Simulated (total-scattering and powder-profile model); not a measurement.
# How far must one measure? G(r) of LiZnBO₃ and the range of Q

LiZnBO₃ (space group Cc, No. 9), with a = 8.807 Å, b = 5.064 Å, c = 6.010 Å and β = 119.1° (computed by DFT). G(r) was computed from the structure for X-rays, with the data cut at Q = 8 and 27 Å⁻¹.

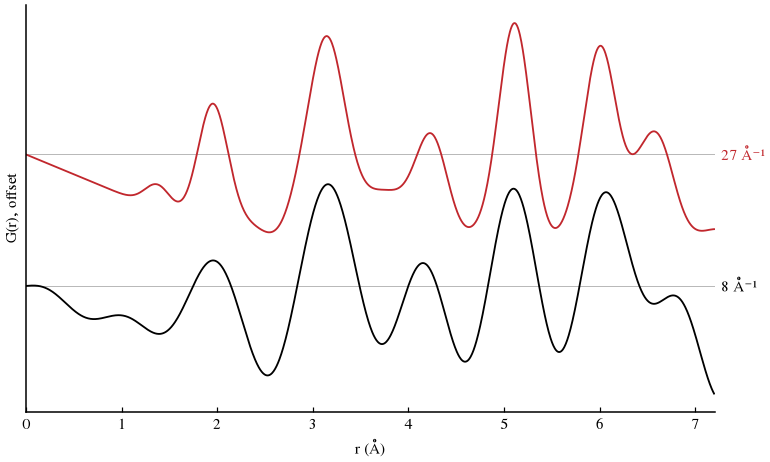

Two distances can be told apart only if they differ by about π/Q_max, which is 0.39 Å at 8 Å⁻¹ and 0.12 Å at 27 Å⁻¹. Thermal motion sets another limit: the pairs at the first distance alone give a peak about 0.31 Å wide, however far the data go. The cut also leaves ripples around every peak, with a period of about 2π/Q_max, 0.79 Å in the lowest curve. They are no distances, though they look like small peaks. Whether LiZnBO₃ takes this structure at room conditions isn't tested here.
